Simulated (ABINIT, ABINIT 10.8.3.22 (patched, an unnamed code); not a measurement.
# CsCaH3 (Pm-3m): changed settings of a GW run in ABINIT

Aim: change inputs of a GW run on CsCaH3 (Pm-3m) and see what moves.

Program: ABINIT 10.8.3.22 (patched build). Level of theory: LDA and many-body steps on it, plane waves. Results are calculated unless marked as measured.

### 1. Set-up

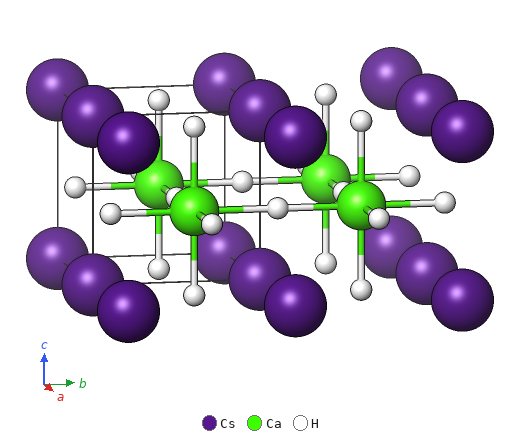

Start, viewed slightly off an axis; caesium purple, calcium green, hydrogen white. 2×2×1 cells are drawn. Some periodic images of atoms are drawn too.

The cell and positions are those that the Materials Project relaxed with its own functionals (PBE, PBE+U or r2SCAN), kept fixed. Spin-orbit coupling is left out unless a step names it.

### 2. Screening, 2×2×2 mesh, 76 bands, screening to 114.3 eV

This step: ABINIT 10.8.3.22 (patched build); RPA screening on LDA, plane waves, norm-conserving pseudopotentials.

The RPA dielectric matrix is built and inverted for each q.

Input file run.abi:

```
acell 3*1.0 Angstrom
rprim 
  4.621186000000 0.000000000000 0.000000000000
  0.000000000000 4.621186000000 0.000000000000
  0.000000000000 0.000000000000 4.621186000000
ntypat 3
znucl 55 20 1
natom 5
typat 1 2 3 3 3
xred 
  0.000000000000 0.000000000000 0.000000000000
  0.500000000000 0.500000000000 0.500000000000
  0.500000000000 0.000000000000 0.500000000000
  0.000000000000 0.500000000000 0.500000000000
  0.500000000000 0.500000000000 0.000000000000
pp_dirpath "pseudos"
pseudos "Cs.upf, Ca.upf, H.upf"
ecut 31
ngkpt 2 2 2
nshiftk 1
shiftk 0 0 0
kptopt 1
chksymbreak 0
istwfk *1
occopt 1
irdwfk 1
optdriver 3
nband 76
ecuteps 4.2
inclvkb 2
awtr 1
symchi 1
indata_prefix "in"
outdata_prefix "out"
tmpdata_prefix "tmp"
```

The run is started by

```bash
abinit run.abi > log
```

The log of the run:

```text
.Version 10.8.3.22 of ABINIT. v10.8.2 released Aug 2026.

 Symmetries : space group Pm -3 m (#221); Bravais cP (primitive cubic)
[... echo of the input left out ...]
== DATASET  1 ==================================================================
-   mpi_nproc: 1, omp_nthreads: -1 (-1 if OMP is not activated)

--- !DatasetInfo
iteration_state: {dtset: 1, }
dimensions: {natom: 5, nkpt: 4, mband: 76, nsppol: 1, nspinor: 1, nspden: 1, mpw: 5520, }
cutoff_energies: {ecut:  31.0, pawecutdg:  -1.0, }
electrons: {nelect:   2.20000000E+01, charge:   0.00000000E+00, occopt:   1.00000000E+00, tsmear:   1.00000000E-02, }

 SCREENING: Calculation of the susceptibility and dielectric matrices

 Based on a program developped by R.W. Godby, V. Olevano, G. Onida, and L. Reining.
 Incorporated in ABINIT by V. Olevano, G.-M. Rignanese, and M. Torrent.
.Using double precision arithmetic ; gwpc =  8

[... cell and pseudopotentials left out ...]
--------------------------------------------------------------------------------

 ==== K-mesh for the wavefunctions ====
 Number of points in the irreducible wedge :     4
[... list of points left out ...]
 Together with 48 symmetry operations and time-reversal symmetry
 yields     8 points in the full Brillouin Zone.

 ==== Q-mesh for the screening function ====
 Number of points in the irreducible wedge :     4
[... list of points left out ...]
 Together with 48 symmetry operations and time-reversal symmetry
 yields     8 points in the full Brillouin Zone.

 setmesh: FFT mesh size selected  =    30x   30x   30
          total number of points  =        27000

 vcoul_init : cutoff-mode = AUXILIARY_FUNCTION
 q-points for optical limit:   1
     1)      0.000010    0.000020    0.000030

- screening: taking advantage of time-reversal symmetry
- Maximum band index for partially occupied states nbvw = 11
- Remaining bands to be divided among processors   nbcw = 65
- Number of bands treated by each node ~65

 Number of electrons calculated from density =   22.0000; Expected =   22.0000
 average of density, n =  0.033034
 r_s =    1.9334
 omega_plasma =   17.5323 [eV]

 calculating chi0 at frequencies [eV] :
  1    0.000000E+00    0.000000E+00
  2    0.000000E+00    1.753228E+01

--------------------------------------------------------------------------------
  q-point number  1        q = ( 0.000000, 0.000000, 0.000000) [r.l.u.]
--------------------------------------------------------------------------------
[... chi0 elements left out ...]
 For q-point:  0.000010 0.000020 0.000030
  dielectric constant =   4.3346
  dielectric constant without local fields =   4.8923

  Average fulfillment of the sum rule on Im[epsilon] for q-point    1 :     65.34  [%]
[... wings left out ...]
  q-point number  2        q = ( 0.500000, 0.000000, 0.000000) [r.l.u.]
--------------------------------------------------------------------------------
[... chi0 elements left out ...]
  Average fulfillment of the sum rule on Im[epsilon] for q-point    2 :     74.71  [%]

 [... 2 further q-points ...]
```

It took 17 s on 1 MPI rank of Arm Neoverse V1, shared host; peak memory 0.27 GiB.

This step gave:

```yaml
eps_infinity_with_local_fields_on_this_mesh_along_the_program_s_q_direction: 4.335
the_same_without_local_fields: 4.892
plasma_frequency: 17.53 eV
plane_waves_in_the_screening_matrix: 257
```

Local fields lower ε∞ by 11 %. On a Γ-centred mesh this coarse the value itself is usually too large, while a short band sum pulls it down.

### 3. Base

The self-energy is evaluated for the states that the input lists, and the levels follow from it, in one-shot runs by the linearised quasiparticle equation.

This step: G0W0 on LDA, plane waves, norm-conserving pseudopotentials.

Changes to run.abi since step 2:

```diff
@@ -26,8 +26,17 @@
 irdwfk 1
-optdriver 3
+optdriver 4
 nband 76
+gwcalctyp 0
+ecutsigx 31
+symsigma 1
+nkptgw 2
+kptgw 
+  0.5000000000 0.5000000000 0.0000000000
+  0.0000000000 0.0000000000 0.0000000000
+bdgw 
+  10 14
+  10 14
 ecuteps 4.2
-inclvkb 2
-awtr 1
-symchi 1
+irdscr 1
+ppmodel 1
 indata_prefix "in"
```

The run is started by

```bash
abinit run.abi > log
```

The log of the run:

```text
.Version 10.8.3.22 of ABINIT. v10.8.2 released Aug 2026.

 Symmetries : space group Pm -3 m (#221); Bravais cP (primitive cubic)
[... echo of the input left out ...]
== DATASET  1 ==================================================================
-   mpi_nproc: 1, omp_nthreads: -1 (-1 if OMP is not activated)

--- !DatasetInfo
iteration_state: {dtset: 1, }
dimensions: {natom: 5, nkpt: 4, mband: 76, nsppol: 1, nspinor: 1, nspden: 1, mpw: 5520, }
cutoff_energies: {ecut:  31.0, pawecutdg:  -1.0, }
electrons: {nelect:   2.20000000E+01, charge:   0.00000000E+00, occopt:   1.00000000E+00, tsmear:   1.00000000E-02, }

 SIGMA: Calculation of the GW corrections

 Based on a program developped by R.W. Godby, V. Olevano, G. Onida, and L. Reining.
 Incorporated in ABINIT by V. Olevano, G.-M. Rignanese, and M. Torrent.
.Using double precision arithmetic ; gwpc =  8

[... cell and pseudopotentials left out ...]
--------------------------------------------------------------------------------

 ==== K-mesh for the wavefunctions ====
 Number of points in the irreducible wedge :     4
[... list of points left out ...]
 Together with 48 symmetry operations and time-reversal symmetry
 yields     8 points in the full Brillouin Zone.

 ==== Q-mesh for screening function ====
 Number of points in the irreducible wedge :     4
[... list of points left out ...]
 Together with 48 symmetry operations and time-reversal symmetry
 yields     8 points in the full Brillouin Zone.

 vcoul_init : cutoff-mode = AUXILIARY_FUNCTION
 q-points for optical limit:   1
     1)      0.000010    0.000020    0.000030
 setmesh: FFT mesh size selected  =    45x   45x   45
          total number of points  =        91125

 Number of electrons calculated from density =   22.0000; Expected =   22.0000
 average of density, n =  0.033034
 r_s =    1.9334
 omega_plasma =   17.5323 [eV]

 === KS Band Gaps ===
  >>>> For spin  1
   Minimum direct gap =   2.8099 [eV], located at k-point      :   0.5000  0.5000  0.0000
   Fundamental gap    =   2.8099 [eV], Top of valence bands at :   0.5000  0.5000  0.0000
                                       Bottom of conduction at :   0.5000  0.5000  0.0000
 SIGMA fundamental parameters:
 PLASMON POLE MODEL  1
 number of plane-waves for SigmaX                 5449
 number of plane-waves for SigmaC and W            257
 number of plane-waves for wavefunctions          5449
 number of bands                                    76
 number of independent spin polarizations            1
 number of spinorial components                      1
 number of k-points in IBZ                           4
 number of q-points in IBZ                           4
 number of symmetry operations                      48
 number of k-points in BZ                            8
 number of q-points in BZ                            8
 number of frequencies for dSigma/dE                 9
 frequency step for dSigma/dE [eV]                0.25
 number of omega for Sigma on real axis              0
 max omega for Sigma on real axis  [eV]           0.00
 zcut for avoiding poles [eV]                     0.10

 EPSILON^-1 parameters (SCR file):
 dimension of the eps^-1 matrix on file            257
 dimension of the eps^-1 matrix used               257
 number of plane-waves for wavefunctions          5449
 number of bands                                    76
 number of q-points in IBZ                           4
 number of frequencies                               2
 number of real frequencies                          1
 number of imag frequencies                          1

 matrix elements of self-energy operator (all in [eV])

 Perturbative Calculation

--- !SelfEnergy_ee
iteration_state: {dtset: 1, }
kpoint     : [   0.500,    0.500,    0.000, ]
spin       : 1
KS_gap     :    2.810
QP_gap     :    5.088
Delta_QP_KS:    2.278
data: !SigmaeeData |
     Band     E0 <VxcDFT>   SigX SigC(E0)      Z dSigC/dE  Sig(E)    E-E0       E
       10   1.393 -10.765 -14.152   2.174   0.781  -0.281 -11.712  -0.947   0.447
       11   1.393 -10.765 -14.152   2.174   0.781  -0.281 -11.712  -0.947   0.447
       12   4.203  -8.802  -3.896  -3.282   0.820  -0.219  -7.470   1.332   5.535
       13   5.627 -10.663  -4.769  -3.633   0.809  -0.236  -8.833   1.830   7.456
       14   5.627 -10.663  -4.769  -3.633   0.809  -0.236  -8.833   1.830   7.456

--- !SelfEnergy_ee
iteration_state: {dtset: 1, }
kpoint     : [   0.000,    0.000,    0.000, ]
spin       : 1
KS_gap     :    6.031
QP_gap     :    9.145
Delta_QP_KS:    3.114
data: !SigmaeeData |
     Band     E0 <VxcDFT>   SigX SigC(E0)      Z dSigC/dE  Sig(E)    E-E0       E
       10   0.726 -10.488 -13.531   2.082   0.777  -0.288 -11.234  -0.746  -0.020
       11   0.726 -10.488 -13.531   2.082   0.777  -0.288 -11.234  -0.746  -0.020
       12   6.757 -12.781  -5.761  -4.046   0.796  -0.256 -10.413   2.368   9.125
       13   6.757 -12.781  -5.761  -4.046   0.796  -0.256 -10.413   2.368   9.125
       14   6.757 -12.781  -5.761  -4.046   0.796  -0.256 -10.413   2.368   9.125

== END DATASET(S) ==============================================================
================================================================================

 -outvars: echo values of variables after computation  --------
           etotal      0.0000000000E+00
            nband          76
             nkpt           4
          spgroup         221
 [... the other variables as echoed above ...]

 Calculation completed.
```

Run time: 16 s. Hardware: 1 MPI rank; peak memory 0.26 GiB.

Numbers from this step:

```yaml
g0w0_gap_on_the_points_computed: 5.088 eV
starting_gap_on_the_mesh: 2.810 eV
k_of_the_valence_top: 0.5, 0.5, 0
k_of_the_conduction_bottom: 0.5, 0.5, 0
z_at_the_valence_top: 0.781
z_at_the_conduction_bottom: 0.82
least_direct_g0w0_gap_on_the_computed_points: 5.088 eV
```

The gap on the mesh goes from 2.81 eV to 5.09 eV, a correction of +2.28 eV.

### 4. Scissors in G

Changes to run.abi since step 3:

```diff
@@ -41,2 +41,3 @@
 ppmodel 1
+mbpt_sciss 0.5 eV
 indata_prefix "in"
```

The run is started by

```bash
abinit run.abi > log
```

The log of the run:

```text
.Version 10.8.3.22 of ABINIT. v10.8.2 released Aug 2026.

 Symmetries : space group Pm -3 m (#221); Bravais cP (primitive cubic)
[... echo of the input left out ...]
== DATASET  1 ==================================================================
-   mpi_nproc: 1, omp_nthreads: -1 (-1 if OMP is not activated)

--- !DatasetInfo
iteration_state: {dtset: 1, }
dimensions: {natom: 5, nkpt: 4, mband: 76, nsppol: 1, nspinor: 1, nspden: 1, mpw: 5520, }
cutoff_energies: {ecut:  31.0, pawecutdg:  -1.0, }
electrons: {nelect:   2.20000000E+01, charge:   0.00000000E+00, occopt:   1.00000000E+00, tsmear:   1.00000000E-02, }

 SIGMA: Calculation of the GW corrections

 Based on a program developped by R.W. Godby, V. Olevano, G. Onida, and L. Reining.
 Incorporated in ABINIT by V. Olevano, G.-M. Rignanese, and M. Torrent.
.Using double precision arithmetic ; gwpc =  8

[... cell and pseudopotentials left out ...]
--------------------------------------------------------------------------------

 ==== K-mesh for the wavefunctions ====
 Number of points in the irreducible wedge :     4
[... list of points left out ...]
 Together with 48 symmetry operations and time-reversal symmetry
 yields     8 points in the full Brillouin Zone.

 ==== Q-mesh for screening function ====
 Number of points in the irreducible wedge :     4
[... list of points left out ...]
 Together with 48 symmetry operations and time-reversal symmetry
 yields     8 points in the full Brillouin Zone.

 vcoul_init : cutoff-mode = AUXILIARY_FUNCTION
 q-points for optical limit:   1
     1)      0.000010    0.000020    0.000030
 setmesh: FFT mesh size selected  =    45x   45x   45
          total number of points  =        91125

 Number of electrons calculated from density =   22.0000; Expected =   22.0000
[...]
max omega for Sigma on real axis  [eV]           0.00
 zcut for avoiding poles [eV]                     0.10
 scissor energy [eV]                              0.50

 EPSILON^-1 parameters (SCR file):
 dimension of the eps^-1 matrix on file            257
 dimension of the eps^-1 matrix used               257
 number of plane-waves for wavefunctions          5449
 number of bands                                    76
 number of q-points in IBZ                           4
 number of frequencies                               2
 number of real frequencies                          1
 number of imag frequencies                          1

 matrix elements of self-energy operator (all in [eV])

 Perturbative Calculation

--- !SelfEnergy_ee
iteration_state: {dtset: 1, }
kpoint     : [   0.500,    0.500,    0.000, ]
spin       : 1
KS_gap     :    2.810
QP_gap     :    5.151
Delta_QP_KS:    2.341
data: !SigmaeeData |
     Band     E0 <VxcDFT>   SigX SigC(E0)      Z dSigC/dE  Sig(E)    E-E0       E
       10   1.393 -10.765 -14.152   2.200   0.782  -0.279 -11.693  -0.927   0.466
       11   1.393 -10.765 -14.152   2.200   0.782  -0.279 -11.693  -0.927   0.466
       12   4.203  -8.802  -3.896  -3.292   0.821  -0.218  -7.388   1.414   5.617
[...]
--- !SelfEnergy_ee
iteration_state: {dtset: 1, }
kpoint     : [   0.000,    0.000,    0.000, ]
spin       : 1
KS_gap     :    6.031
QP_gap     :    9.223
Delta_QP_KS:    3.192
data: !SigmaeeData |
     Band     E0 <VxcDFT>   SigX SigC(E0)      Z dSigC/dE  Sig(E)    E-E0       E
[...]
13   6.757 -12.781  -5.761  -4.052   0.797  -0.255 -10.315   2.466   9.223
       14   6.757 -12.781  -5.761  -4.052   0.797  -0.255 -10.315   2.466   9.223

== END DATASET(S) ==============================================================
================================================================================

 -outvars: echo values of variables after computation  --------
           etotal      0.0000000000E+00
            nband          76
             nkpt           4
          spgroup         221
 [... the other variables as echoed above ...]

 Calculation completed.
```

It took 16 s on 1 MPI rank; peak memory 0.26 GiB.

Numbers from this step:

| Quantity | Value |
| --- | --- |
| G0W0 gap on the points computed | 5.151 eV |
| starting gap on the mesh | 2.810 eV |
| k of the valence top | 0.5, 0.5, 0 |
| k of the conduction bottom | 0.5, 0.5, 0 |
| Z at the valence top | 0.782 |
| Z at the conduction bottom | 0.821 |
| least direct G0W0 gap on the computed points | 5.151 eV |

### 5. Exchange cutoff of one hartree

Changes to run.abi since step 4:

```diff
@@ -29,3 +29,3 @@
 gwcalctyp 0
-ecutsigx 31
+ecutsigx 1
 symsigma 1
@@ -41,3 +41,2 @@
 ppmodel 1
-mbpt_sciss 0.5 eV
 indata_prefix "in"
```

The run is started by

```bash
abinit run.abi > log
```

The log of the run:

```text
.Version 10.8.3.22 of ABINIT. v10.8.2 released Aug 2026.

 Symmetries : space group Pm -3 m (#221); Bravais cP (primitive cubic)
[... echo of the input left out ...]
== DATASET  1 ==================================================================
-   mpi_nproc: 1, omp_nthreads: -1 (-1 if OMP is not activated)

--- !DatasetInfo
iteration_state: {dtset: 1, }
dimensions: {natom: 5, nkpt: 4, mband: 76, nsppol: 1, nspinor: 1, nspden: 1, mpw: 5520, }
cutoff_energies: {ecut:  31.0, pawecutdg:  -1.0, }
electrons: {nelect:   2.20000000E+01, charge:   0.00000000E+00, occopt:   1.00000000E+00, tsmear:   1.00000000E-02, }

 SIGMA: Calculation of the GW corrections

 Based on a program developped by R.W. Godby, V. Olevano, G. Onida, and L. Reining.
 Incorporated in ABINIT by V. Olevano, G.-M. Rignanese, and M. Torrent.
.Using double precision arithmetic ; gwpc =  8

[... cell and pseudopotentials left out ...]
--------------------------------------------------------------------------------

 ==== K-mesh for the wavefunctions ====
 Number of points in the irreducible wedge :     4
[... list of points left out ...]
 Together with 48 symmetry operations and time-reversal symmetry
 yields     8 points in the full Brillouin Zone.

 ==== Q-mesh for screening function ====
 Number of points in the irreducible wedge :     4
[... list of points left out ...]
 Together with 48 symmetry operations and time-reversal symmetry
 yields     8 points in the full Brillouin Zone.

 vcoul_init : cutoff-mode = AUXILIARY_FUNCTION
 q-points for optical limit:   1
     1)      0.000010    0.000020    0.000030
 setmesh: FFT mesh size selected  =    25x   25x   25
          total number of points  =        15625

 Number of electrons calculated from density =   22.0000; Expected =   22.0000
[...]
number of omega for Sigma on real axis              0
 max omega for Sigma on real axis  [eV]           0.00
 zcut for avoiding poles [eV]                     0.10

 EPSILON^-1 parameters (SCR file):
 dimension of the eps^-1 matrix on file            257
 dimension of the eps^-1 matrix used                27
 number of plane-waves for wavefunctions          5449
 number of bands                                    76
 number of q-points in IBZ                           4
 number of frequencies                               2
 number of real frequencies                          1
 number of imag frequencies                          1

 matrix elements of self-energy operator (all in [eV])

 Perturbative Calculation

--- !SelfEnergy_ee
iteration_state: {dtset: 1, }
kpoint     : [   0.500,    0.500,    0.000, ]
spin       : 1
KS_gap     :    2.810
QP_gap     :    4.743
Delta_QP_KS:    1.933
data: !SigmaeeData |
     Band     E0 <VxcDFT>   SigX SigC(E0)      Z dSigC/dE  Sig(E)    E-E0       E
       10   1.393 -10.765 -12.329   2.246   0.812  -0.232 -10.212   0.554   1.947
       11   1.393 -10.765 -12.329   2.246   0.812  -0.232 -10.212   0.554   1.947
       12   4.203  -8.802  -2.429  -3.352   0.823  -0.215  -6.315   2.486   6.690
[...]
--- !SelfEnergy_ee
iteration_state: {dtset: 1, }
kpoint     : [   0.000,    0.000,    0.000, ]
spin       : 1
KS_gap     :    6.031
QP_gap     :   10.896
Delta_QP_KS:    4.864
data: !SigmaeeData |
     Band     E0 <VxcDFT>   SigX SigC(E0)      Z dSigC/dE  Sig(E)    E-E0       E
[...]
13   6.757 -12.781  -1.968  -4.055   0.804  -0.245  -7.351   5.430  12.187
       14   6.757 -12.781  -1.968  -4.055   0.804  -0.245  -7.351   5.430  12.187

== END DATASET(S) ==============================================================
================================================================================

 -outvars: echo values of variables after computation  --------
           etotal      0.0000000000E+00
            nband          76
             nkpt           4
          spgroup         221
 [... the other variables as echoed above ...]

 Calculation completed.
```

Run time: 3.7 s. Hardware: 1 MPI rank; peak memory 0.18 GiB.

The run ended normally, though the input holds a fault or crude settings.

The fault put into this input: exchange cutoff of one hartree. It printed a gap of 4.74 eV, an artefact of the input.

### 6. Side by side

Times are wall times on 1 MPI rank of Arm Neoverse V1, shared host, good to a factor of about two. A run's time includes the screening step that it read.

```tsv
run	mesh	bands	screening cutoff (eV)	DFT gap (eV)	gap on the mesh (eV)	direct (eV)	ε∞ used	time
base	2×2×2	76	114.3	2.810	5.088	5.088	4.33	33 s
scissors in G	2×2×2	76	114.3	2.810	5.151	5.151	4.33	33 s
```

### 7. Results

* base: 5.088 eV
* scissors in G: 5.151 eV
* known limits: not at the basis limit; no spin-orbit coupling; coarse k mesh

What this shows: Scissors in G: +0.063 eV against base (keys changed: mbpt_sciss). Bands and cutoff are finite, so the gap is not at the basis limit. The miss can reach some tenths of an eV and take either sign; the mesh is an error of its own. In the G0W0 runs levels were corrected at 2 k points alone, so a gap called «on the mesh» is the least over those, and an edge elsewhere would be missed. The 2×2×2 mesh is coarse for this cell, which bears on the long-range parts of exchange and screening. This is the ideal cubic cell; many perovskites, halides above all, are cubic only on average, and local tilts or off-centring can widen the gap. The many-body steps are scalar-relativistic: spin-orbit coupling is not in them.

[Paths, hosts, dates, memory and timing lines, banners, echoed tables and standing remarks are left out of the program output.]

[Logs are printed without paths, hosts, clocks, repeated set-up lines and the standing remarks that a program may print on its own settings, such as how far it seeks lower states.]

[Runs of the session that timed out or met a known fault of the program may be left out.]

[Hosts, paths, dates, database ids (printed as entryN), source tags and the programs' standing remarks are cut or masked in the printed files.]

[G0W0 gaps are taken among the corrected bands and points alone; a level outside them can change the order at an edge.]

[Where the unnamed code stands beside ABINIT at settings called matched, ABINIT's density can come from a denser mesh and the files from another edition; pairs whose starting gaps differed by over 0.03 eV were left out, so agreement reads better than it is.]
